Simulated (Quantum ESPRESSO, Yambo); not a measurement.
# PbO (P4/nmm): Bethe-Salpeter spectra with Yambo, part 4 of 5

Aim: the absorption spectrum of PbO (P4/nmm) with electron-hole interaction, and what each part of the kernel does.

Quantum ESPRESSO 7.5 and Yambo 5.3.0; PBE and many-body steps on it, plane waves. Known limits of the many-body steps: not at the basis limit; no spin-orbit coupling; coarse k mesh; bindings not settled in the k mesh.

So far. Step 17 (Empty states on the mesh, 6×6×6 mesh, 46 bands): On this mesh the gap is 1.140 eV. Step 19 (k mesh (6×6×6)): The lowest state lies at 1.868 eV, 0.228 eV under the direct gap.

The database entry behind the starting cell differs from later determinations by our own check (c about 1 % long), so it need not match the best structure at ambient conditions.

### 20. Triplet (no exchange term)

Level of this step: Bethe-Salpeter equation on PBE with a scissors shift, plane waves, norm-conserving pseudopotentials (Yambo).

Input file bse13.in:

```
optics
bss
bse
em1s
dipoles
rim_cut
RandQpts= 1000000
RandGvec= 1 RL
Chimod= "HARTREE"
BSKmod= "SEX"
BSEmod= "resonant"
BSSmod= "d"
BSENGexx= 1 RL
BSENGBlk= 4 Ry
% BSEQptR
 1 | 1 |
%
% BSEBands
 25 | 32 |
%
% BEnRange
 0 | 4 | eV
%
% BDmRange
 0.1 | 0.1 | eV
%
BEnSteps= 81
% BLongDir
 1 | 0 | 0 |
%
% BndsRnXs
 9 | 46 |
%
NGsBlkXs= 4 Ry
% LongDrXs
 1 | 1 | 1 |
%
% KfnQP_E
 -0.044 | 1.0 | 1.0 |
%
WRbsWF
FFTGvecs= 34 Ry
```

Launch:

```bash
$ OMP_NUM_THREADS=1 mpirun -n 4 yambo -F bse13.in -J bse13,bse12_W -C bse13 > bse13.log
```

What it wrote:

```text
 Yambo, version 5.3.0

 [02] CORE Variables Setup
 =========================

  [... cell, symmetries and grids as in the set-up ...]

  [02.05] Energies & Occupations
  ==============================

  [X] === General ===
  [X] Electronic Temperature                        :  0.000000  0.000000 [eV K]
  [X] Bosonic    Temperature                        :  0.000000  0.000000 [eV K]
  [X] Finite Temperature mode                       : no
  [X] El. density                                   :  0.70435E+24 [cm-3]
[...]
[06] Dipoles
 ============

  [06.01] Setup: observables and procedures
  =========================================

  [WARNING] [r,Vnl^pseudo] included in position and velocity dipoles.

  [WARNING] In case H contains other non local terms, these are neglected

 [07] Static Dielectric Matrix
 =============================

    [08.01.05.02] Main kernel loop
    ==============================

    [08.01.05.03] Wave-Function Phases
    ==================================

    [BSE] WF phases found       :  42.79297 [o/o]

   [08.01.06] BSE solver(s) @q1
   ============================

   [08.01.07] Diago Solver @q1
   ===========================

 [11] Game Over & Game summary
```

On 4 MPI ranks of Arm Neoverse V1, shared host.

The lowest triplet lies at 1.865 eV; without spin-orbit coupling triplets are dark, so no spectrum is read.

### 21. Empty states on the mesh, 8×8×6 mesh, 46 bands

This step: Quantum ESPRESSO 7.5; DFT, PBE, plane waves, norm-conserving pseudopotentials.

Input file pw.in:

```
&control
  calculation = 'nscf'
  prefix = 'x'
  outdir = 'o'
  pseudo_dir = 'pseudo'
/
&system
  ibrav = 0
  nat = 4
  ntyp = 2
  ecutwfc = 76.0
  nbnd = 46
  force_symmorphic = .true.
/
&electrons
  conv_thr = 1e-9
  electron_maxstep = 80
  diago_full_acc = .true.
  diago_thr_init = 5e-6
/
ATOMIC_SPECIES
  Pb 207.2 Pb.upf
  O 15.999 O.upf
CELL_PARAMETERS angstrom
  3.9600000000 0.0000000000 0.0000000000
  0.0000000000 3.9600000000 0.0000000000
  0.0000000000 0.0000000000 5.0700000000
ATOMIC_POSITIONS crystal
  Pb 0.0000000000 0.5000000000 0.2385140000
  Pb 0.5000000000 0.0000000000 0.7614860000
  O 0.0000000000 0.0000000000 0.0000000000
  O 0.5000000000 0.5000000000 0.0000000000
K_POINTS automatic
  8 8 6 0 0 0
```

Launch:

```bash
$ OMP_NUM_THREADS=1 mpirun -n 4 pw.x -nk 4 -in pw.in > pw.out
```

What it wrote:

```text
[banner, memory and clock lines left out]
Program PWSCF v.7.5 starts

     Atomic positions and unit cell read from directory:
     o/x.save/

     Message from routine setup:
     using ibrav=0 with symmetry is DISCOURAGED, use correct ibrav instead

     G-vector sticks info

     bravais-lattice index     =            0
     lattice parameter (alat)  =       7.4833  a.u.
     unit-cell volume          =     536.5311 (a.u.)^3
     number of atoms/cell      =            4
     number of atomic types    =            2
     number of electrons       =        56.00
[...]
25.7884  26.0907  26.6083  26.6083  26.6974  27.0533

          k = 0.0000 0.0000 0.2604 (  6022 PWs)   bands (ev):

  -128.2830-128.2830 -69.9773 -69.9773 -69.9770 -69.9770 -69.9734 -69.9729
[...]
8.7363   8.8653   8.8653   9.7774  12.5894  14.7229  14.7229  15.1858
    18.6458  18.7448  18.7448  19.0251  23.5647  24.3803  24.6244  24.8461
    25.2514  25.2514  26.4350  26.4490  26.4490  27.4450

          k = 0.0000 0.0000-0.3905 (  6026 PWs)   bands (ev):

     [... further k-points ...]

     highest occupied, lowest unoccupied level (ev):    10.4903   11.6307

     XML data file, pseudopotentials, collected wavefunctions
```

Elapsed: 25 s, on 4 MPI ranks; peak memory 0.34 GiB; 99 s of CPU time.

This step gave:

| Quantity | Value |
| --- | --- |
| gap | 1.140 eV |
| k of the valence top | 0, 0, 0 |
| k of the conduction bottom | -0.5, -0.5, 0 |
| least direct gap | 2.140 eV |
| k points computed | 60 |
| lowest point of the top converged band, above the valence top | 16.56 eV |

On this mesh the gap is 1.140 eV.

### 22. Conversion and set-up

This step: Yambo 5.3.0; conversion and set-up on PBE, plane waves, norm-conserving pseudopotentials.

Launch:

```bash
$ (cd o/x.save; p2y > p2y.log; mv SAVE ../..); yambo > setup.log
```

What it wrote:

```text
 Yambo, version 5.3.0

 [02] CORE Variables Setup
 =========================

  [02.01] Unit cells
  ==================

  Cell kind             :  Unknown
  Atoms in the cell     :  Pb  O
  number of Pb atoms    :  2
  number of O  atoms    :  2

  List of atomic masses
  Mass of Pb    :  207.2000
  Mass of O     :  15.99900

  List of atomic coordinates    : [cc]
  Pb1       :  0.000000  3.741658  2.285182  order 1
  Pb2       :  3.741658  0.000000  7.295730  order 2
  O1       :  0.000000  0.000000  0.000000  order 3
  O2       :  3.741658  3.741658  0.000000  order 4

[...]
Q [ 1]         [rlu]:  0.000000  0.000000  0.000000
 Q [ 2]         [rlu]:  0.000000  0.000000  0.166667
 Q [ 3]         [rlu]:  0.000000  0.000000  0.333333
[...]
Q [ 8]         [rlu]:  0.000000  0.125000 -0.500000
 Q [ 9]         [rlu]:  0.000000  0.250000  0.000000
 Q [10]         [rlu]:  0.000000  0.250000  0.166667
     [... 38 further rows ...]
 Q [49]         [rlu]:  0.375000  0.375000  0.000000
 Q [50]         [rlu]:  0.375000  0.375000  0.166667

 Remaining 10 points informations can be written running with -fatlog

  [03.01] X indexes
  =================

   [03.01.01] Sigma indexes
   ========================

 [06] Game Over & Game summary
```

### 23. k mesh (8×8×6)

This step: Bethe-Salpeter equation on PBE with a scissors shift, plane waves, norm-conserving pseudopotentials.

bse15.in, as its differences from bse13.in of step 20:

```diff
@@ -12,3 +12,3 @@
 BSSmod= "d"
-BSENGexx= 1 RL
+BSENGexx= 20 Ry
 BSENGBlk= 4 Ry
@@ -18,3 +18,3 @@
 % BSEBands
- 25 | 32 |
+ 26 | 31 |
 %
```

Launch:

```bash
$ OMP_NUM_THREADS=1 mpirun -n 4 yambo -F bse15.in -J bse15 -C bse15 > bse15.log
```

What it wrote:

```text
 Yambo, version 5.3.0

 [02] CORE Variables Setup
 =========================

  [... cell, symmetries and grids as in the set-up ...]

  [02.05] Energies & Occupations
  ==============================

  [X] === General ===
  [X] Electronic Temperature                        :  0.000000  0.000000 [eV K]
  [X] Bosonic    Temperature                        :  0.000000  0.000000 [eV K]
  [X] Finite Temperature mode                       : no
  [X] El. density                                   :  0.70435E+24 [cm-3]
[...]
[08.01.04] Independent Particles properties @q1
   ===============================================

   ==========================================================

   [BSE] Exchange components :   837
   [BSE] Correlation components :    91   343

    [08.01.05.01] Screened interaction header I/O
    =============================================

    [08.01.05.02] Main kernel loop
    ==============================

    [08.01.05.03] Wave-Function Phases
    ==================================

    [BSE] WF phases found       :  48.00347 [o/o]

   [08.01.06] BSE solver(s) @q1
   ============================

   [08.01.07] Diago Solver @q1
   ===========================

 [11] Game Over & Game summary
```

This step gave:

- transitions in the window: 3456
- direct gap of the transition levels: 2.096 eV
- lowest state: 1.906 eV
- first strong exciton (over a fiftieth of the strongest listed): 1.906 eV
- binding of the lowest state below the direct gap: 0.1896 eV
- Coulomb term of one mesh cell: 0.2108 eV

The binding is 0.90 times the screened Coulomb term of one mesh cell (0.21 eV), so it is not shown settled.

The lowest state lies at 1.906 eV, 0.190 eV under the direct gap.

The window of bands is narrower than in the first exciton run, so this row is not like for like with it.

The program warns that the window of bands cuts a degenerate level, which breaks the symmetry of states and spectrum.

### 24. Triplet (no exchange term)

bse16.in, as its differences from bse15.in of step 23:

```diff
@@ -12,3 +12,3 @@
 BSSmod= "d"
-BSENGexx= 20 Ry
+BSENGexx= 1 RL
 BSENGBlk= 4 Ry
```

Launch:

```bash
$ OMP_NUM_THREADS=1 mpirun -n 4 yambo -F bse16.in -J bse16,bse15_W -C bse16 > bse16.log
```

What it wrote:

```text
 Yambo, version 5.3.0

 [02] CORE Variables Setup
 =========================

  [... cell, symmetries and grids as in the set-up ...]

  [02.05] Energies & Occupations
  ==============================

  [X] === General ===
  [X] Electronic Temperature                        :  0.000000  0.000000 [eV K]
  [X] Bosonic    Temperature                        :  0.000000  0.000000 [eV K]
  [X] Finite Temperature mode                       : no
  [X] El. density                                   :  0.70435E+24 [cm-3]
[...]
[06] Dipoles
 ============

  [06.01] Setup: observables and procedures
  =========================================

  [WARNING] [r,Vnl^pseudo] included in position and velocity dipoles.

  [WARNING] In case H contains other non local terms, these are neglected

 [07] Static Dielectric Matrix
 =============================

    [08.01.05.02] Main kernel loop
    ==============================

    [08.01.05.03] Wave-Function Phases
    ==================================

    [BSE] WF phases found       :  48.00347 [o/o]

   [08.01.06] BSE solver(s) @q1
   ============================

   [08.01.07] Diago Solver @q1
   ===========================

 [11] Game Over & Game summary
```

The lowest triplet lies at 1.904 eV; without spin-orbit coupling triplets are dark, so no spectrum is read.

The program warns that the window of bands cuts a degenerate level, which breaks the symmetry of states and spectrum.

### 25. Empty states on the mesh, 10×10×8 mesh, 46 bands

This step: Quantum ESPRESSO 7.5; DFT, PBE, plane waves, norm-conserving pseudopotentials.

pw.in: that of step 21 with these lines changed.

```diff
@@ -33,2 +33,2 @@
 K_POINTS automatic
-  8 8 6 0 0 0
+  10 10 8 0 0 0
```

Launch:

```bash
$ OMP_NUM_THREADS=1 mpirun -n 4 pw.x -nk 4 -in pw.in > pw.out
```

What it wrote:

```text
[banner, memory and clock lines left out]
Program PWSCF v.7.5 starts

     Atomic positions and unit cell read from directory:
     o/x.save/

     Message from routine setup:
     using ibrav=0 with symmetry is DISCOURAGED, use correct ibrav instead

     G-vector sticks info

     bravais-lattice index     =            0
     lattice parameter (alat)  =       7.4833  a.u.
     unit-cell volume          =     536.5311 (a.u.)^3
     number of atoms/cell      =            4
     number of atomic types    =            2
     number of electrons       =        56.00
[...]
4        O      tau(   4) = (   0.5000000   0.5000000   0.0000000  )

     number of k points=   105

     Number of k-points >= 100: set verbosity='high' to print them.

     Dense  grid:    48109 G-vectors     FFT dimensions: (  45,  45,  54)

     The potential is recalculated from file :
     o/x.save/charge-density

     Starting wfcs are   34 randomized atomic wfcs +   12 random wfcs

     Band Structure Calculation

     End of band structure calculation

     Number of k-points >= 100: set verbosity='high' to print the bands.

     highest occupied, lowest unoccupied level (ev):    10.4903   11.6307

     XML data file, pseudopotentials, collected wavefunctions
```

The job ended after 43 s (4 MPI ranks; peak memory 0.35 GiB).

Numbers from this step:

| Item | Value |
| --- | --- |
| gap | 1.140 eV |
| k of the valence top | 0, 0, 0 |
| k of the conduction bottom | -0.5, -0.5, 0 |
| least direct gap | 2.140 eV |
| k points computed | 105 |
| lowest point of the top converged band, above the valence top | 16.63 eV |

On this mesh the gap is 1.140 eV.

### 26. Conversion and set-up

This step: Yambo 5.3.0; conversion and set-up on PBE, plane waves, norm-conserving pseudopotentials.

Launch:

```bash
$ (cd o/x.save; p2y > p2y.log; mv SAVE ../..); yambo > setup.log
```

What it wrote:

```text
 Yambo, version 5.3.0

 [02] CORE Variables Setup
 =========================

  [02.01] Unit cells
  ==================

  Cell kind             :  Unknown
  Atoms in the cell     :  Pb  O
  number of Pb atoms    :  2
  number of O  atoms    :  2

  List of atomic masses
  Mass of Pb    :  207.2000
  Mass of O     :  15.99900

  List of atomic coordinates    : [cc]
  Pb1       :  0.000000  3.741658  2.285182  order 1
  Pb2       :  3.741658  0.000000  7.295730  order 2
  O1       :  0.000000  0.000000  0.000000  order 3
  O2       :  3.741658  3.741658  0.000000  order 4

[...]
BZ  Q-points                                      :   800

 K/Q-points units:
 rlu = crystal or reduced units; cc = cartesian coordinates; iku = interal k-units

 Q [  1]        [rlu]:  0.000000  0.000000  0.000000
 Q [  2]        [rlu]:  0.000000  0.000000  0.125000
 Q [  3]        [rlu]:  0.000000  0.000000  0.250000
[...]
[... 38 further rows ...]
 Q [ 49]        [rlu]:  0.100000  0.400000  0.375000
 Q [ 50]        [rlu]:  0.100000  0.400000 -0.500000

 Remaining 55 points informations can be written running with -fatlog

  [03.01] X indexes
  =================

   [03.01.01] Sigma indexes
   ========================

 [06] Game Over & Game summary
```

### 27. k mesh (10×10×8)

This step: Bethe-Salpeter equation on PBE with a scissors shift, plane waves, norm-conserving pseudopotentials.

bse18.in, as its differences from bse16.in of step 24:

```diff
@@ -12,3 +12,3 @@
 BSSmod= "d"
-BSENGexx= 1 RL
+BSENGexx= 20 Ry
 BSENGBlk= 4 Ry
@@ -18,3 +18,3 @@
 % BSEBands
- 26 | 31 |
+ 27 | 30 |
 %
```

Launch:

```bash
$ OMP_NUM_THREADS=1 mpirun -n 4 yambo -F bse18.in -J bse18 -C bse18 > bse18.log
```

What it wrote:

```text
 Yambo, version 5.3.0

 [02] CORE Variables Setup
 =========================

  [... cell, symmetries and grids as in the set-up ...]

  [02.05] Energies & Occupations
  ==============================

  [X] === General ===
  [X] Electronic Temperature                        :  0.000000  0.000000 [eV K]
  [X] Bosonic    Temperature                        :  0.000000  0.000000 [eV K]
  [X] Finite Temperature mode                       : no
  [X] El. density                                   :  0.70435E+24 [cm-3]
[...]
[08.01.04] Independent Particles properties @q1
   ===============================================

   ==========================================================

   [BSE] Exchange components :   837
   [BSE] Correlation components :    91   343

    [08.01.05.01] Screened interaction header I/O
    =============================================

    [08.01.05.02] Main kernel loop
    ==============================

    [08.01.05.03] Wave-Function Phases
    ==================================

    [BSE] WF phases found       :  53.73512 [o/o]

   [08.01.06] BSE solver(s) @q1
   ============================

   [08.01.07] Diago Solver @q1
   ===========================

 [11] Game Over & Game summary
```

Numbers from this step:

- transitions in the window: 3200
- direct gap of the transition levels: 2.096 eV
- lowest state: 1.943 eV
- first strong exciton (over a fiftieth of the strongest listed): 1.943 eV
- binding of the lowest state below the direct gap: 0.1524 eV
- Coulomb term of one mesh cell: 0.1651 eV

The binding is 0.92 times the screened Coulomb term of one mesh cell (0.17 eV), so it is not shown settled.

The lowest state lies at 1.943 eV, 0.152 eV under the direct gap.

Field along x; broadening 0.1 eV; transition window only. Limits: finite bands, cutoff and mesh; no spin-orbit coupling; exciton not shown settled in the k mesh. Table of ε₂ by photon energy; read off at these points:

| photon energy (eV) | BSE | no electron-hole interaction |
| --- | --- | --- |
| 0.000 | 0.0494 | 0.0363 |
| 0.250 | 0.0586 | 0.0419 |
| 0.500 | 0.0708 | 0.0491 |
| 0.750 | 0.0876 | 0.0583 |
| 1.000 | 0.112 | 0.0707 |
| 1.250 | 0.151 | 0.0883 |
| 1.500 | 0.223 | 0.115 |
| 1.750 | 0.442 | 0.165 |
| 2.000 | 1.18 | 0.345 |
| 2.250 | 1.71 | 0.642 |
| 2.500 | 2.62 | 1.08 |
| 2.750 | 3.65 | 1.84 |
| 3.000 | 12.6 | 2.11 |
| 3.100 | 13.7 | 2.63 |
| 3.250 | 11.7 | 5.26 |
| 3.500 | 9.40 | 8.73 |
| 3.750 | 6.84 | 10.5 |
| 3.850 | 6.12 | 11.8 |
| 4.000 | 4.63 | 10.2 |

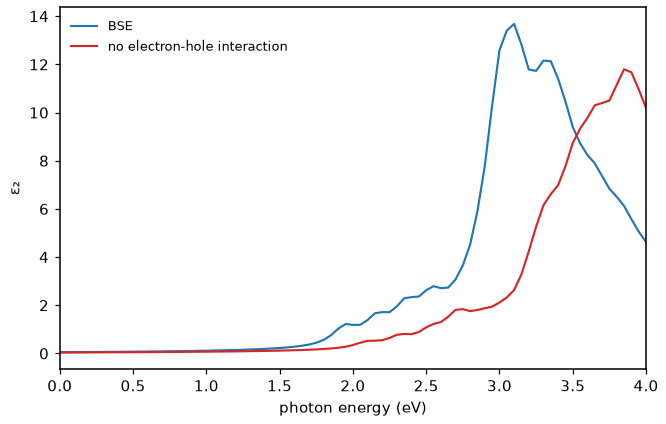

ε₂ against photon energy.

The window of bands is narrower than in the first exciton run, so this row is not like for like with it.

The program warns that the window of bands cuts a degenerate level, which breaks the symmetry of states and spectrum.

### 28. Triplet (no exchange term)

bse19.in, as its differences from bse18.in of step 27:

```diff
@@ -12,3 +12,3 @@
 BSSmod= "d"
-BSENGexx= 20 Ry
+BSENGexx= 1 RL
 BSENGBlk= 4 Ry
```

Launch:

```bash
$ OMP_NUM_THREADS=1 mpirun -n 4 yambo -F bse19.in -J bse19,bse18_W -C bse19 > bse19.log
```

What it wrote:

```text
 Yambo, version 5.3.0

 [02] CORE Variables Setup
 =========================

  [... cell, symmetries and grids as in the set-up ...]

  [02.05] Energies & Occupations
  ==============================

  [X] === General ===
  [X] Electronic Temperature                        :  0.000000  0.000000 [eV K]
  [X] Bosonic    Temperature                        :  0.000000  0.000000 [eV K]
  [X] Finite Temperature mode                       : no
  [X] El. density                                   :  0.70435E+24 [cm-3]
[...]
[06] Dipoles
 ============

  [06.01] Setup: observables and procedures
  =========================================

  [WARNING] [r,Vnl^pseudo] included in position and velocity dipoles.

  [WARNING] In case H contains other non local terms, these are neglected

 [07] Static Dielectric Matrix
 =============================

    [08.01.05.02] Main kernel loop
    ==============================

    [08.01.05.03] Wave-Function Phases
    ==================================

    [BSE] WF phases found       :  53.73512 [o/o]

   [08.01.06] BSE solver(s) @q1
   ============================

   [08.01.07] Diago Solver @q1
   ===========================

 [11] Game Over & Game summary
```

The lowest triplet lies at 1.942 eV; without spin-orbit coupling triplets are dark, so no spectrum is read.

The program warns that the window of bands cuts a degenerate level, which breaks the symmetry of states and spectrum.

[end of part 4 of 5]

[Paths, hosts, dates, memory and timing lines, banners, echoed tables and standing remarks are left out of the program output.]

[Logs are printed without paths, hosts, clocks, repeated set-up lines and the standing remarks that a program may print on its own settings, such as how far it seeks lower states.]

[Runs of the session that timed out or met a known fault of the program may be left out.]

[Hosts, paths, dates, database ids (printed as entryN), source tags and the programs' standing remarks are cut or masked in the printed files.]
